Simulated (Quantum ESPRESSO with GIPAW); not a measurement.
# ¹³C powder pattern of CH₃Br at rest

CH₃Br in the orthorhombic space group Cmc2₁. Shieldings were computed by the GIPAW method with PBEsol in Quantum ESPRESSO, after the atoms had been relaxed in the given cell. The plot shows what the C site would give in a powder that doesn't spin, from the shielding tensor alone; couplings to other nuclei are left out, and 0.66 ppm of broadening is added. No reference line is used, so all values count from the isotropic shift.

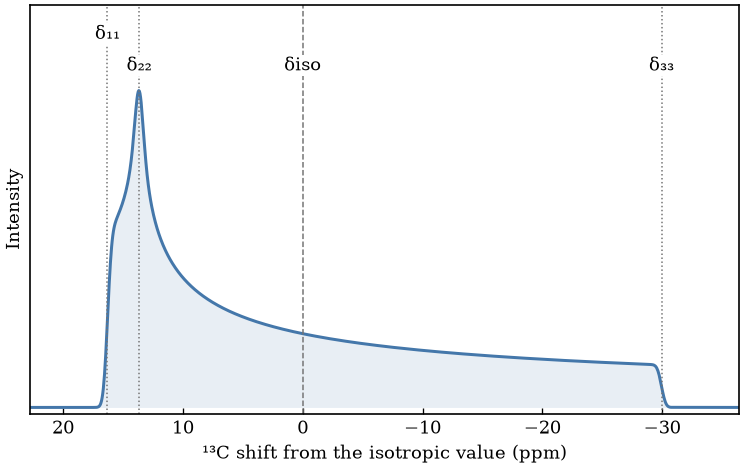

Each C atom has one Br and three H at 1.10 to 1.95 Å. The pattern begins at δ₁₁ = 16.3 ppm, peaks at δ₂₂ = 13.7 ppm and ends at δ₃₃ = −29.9 ppm: the shifts with the field along each of the tensor's own axes. The span is 46.2 ppm and the skew 0.89. Fast spinning at the magic angle would gather all this into one line at zero, the mean of the three. Spin–orbit coupling, which Br would call for, is left out. Whether CH₃Br takes this structure at room conditions isn't tested here.

Wall times in the study that this comes from, which may hold more runs than are used here (PBEsol, H3CBr, 10 atoms, k-mesh 4×4×3, cutoff 65 Ry), all on 4 MPI ranks of Arm Neoverse N1, shared host:

| program | run | wall time |
| --- | --- | --- |
| Quantum ESPRESSO's pw.x | SCF | 69 s |
| Quantum ESPRESSO's gipaw.x | NMR shieldings | 12 min |

Each time is that of one step. Some steps read the files of earlier runs, which need not all be listed here.

[This study's Quantum ESPRESSO runs used a patched development version (8.0dev).]
